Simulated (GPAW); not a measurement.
The Se K edge of atom 1 in NiSe (Sederholmite, P6_3/mmc), with 6 Ni at 2.50 Å (distorted trigonal prismatic, site symmetry -6m2), was computed in 2 ways: excited-electron core hole (neutral cell) and no core hole. Program and functional: GPAW, LDA, Gaussian full width 2.33 eV up to 4 eV, rising linearly to 3.5 eV at 25 eV; cells of 4 and 12 atoms (the run without a hole in the smaller).

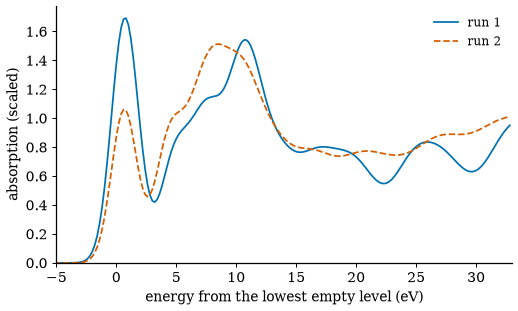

Each run is counted from its own lowest empty level or Fermi level and scaled to a mean of 1 over its first 20 eV.

**Question.** Which run is which?

Run 1: no core hole (area from −2 to 6 eV 6.9, main maxima 0.8 eV (1.69), 10.8 eV (1.54), 17.2 eV (0.80) and 26.0 eV (0.84)). Run 2: excited-electron core hole (neutral cell) (area from −2 to 6 eV 5.7, main maxima 0.6 eV (1.06) and 8.4 eV (1.51)). With each curve scaled to its own mean, the area from −2 to 6 eV with the hole is 5.7 against 6.9, and the centre of weight from −1 to 20 eV moves by +0.4 eV (first and strongest maxima below 20 eV: 0.8 eV (1.69), 10.8 eV (1.54) and 17.2 eV (0.80) without the hole, 0.6 eV (1.06) and 8.4 eV (1.51) with it): the near-edge weight falls against the higher-lying part.

What the underlying runs cost (GPAW, LDA, spin-polarised, NiSe, cutoff 430 eV), all on 4 MPI ranks of AMD EPYC 9R14 (Zen 4), shared host:

| run | atoms | k-mesh | spectrum's k-mesh | empty bands | core hole | wall time |
| --- | --- | --- | --- | --- | --- | --- |
| SCF | 4 | 8×8×5 | – | – | – | 16 s |
| core-level spectrum | 4 | 11×11×7 | 5×5×3 | 50 | – | 28 s |
| core-level spectrum | 12 | 3×3×3 | 4×4×4 | 144 | XCH | 2.8 min |

[Hosts, paths, dates, database ids (printed as entryN), source tags and the programs' standing remarks are cut or masked in the printed files.]

[Lists of maxima count a maximum above −3 eV only where it reaches 4 % of the highest in the window and stands out from its surroundings by 2 % of it (1.5 % where it reaches 55 %); shoulders and weaker maxima are passed over, and of the rest the first, up to two pre-edge ones and the few strongest are named.]
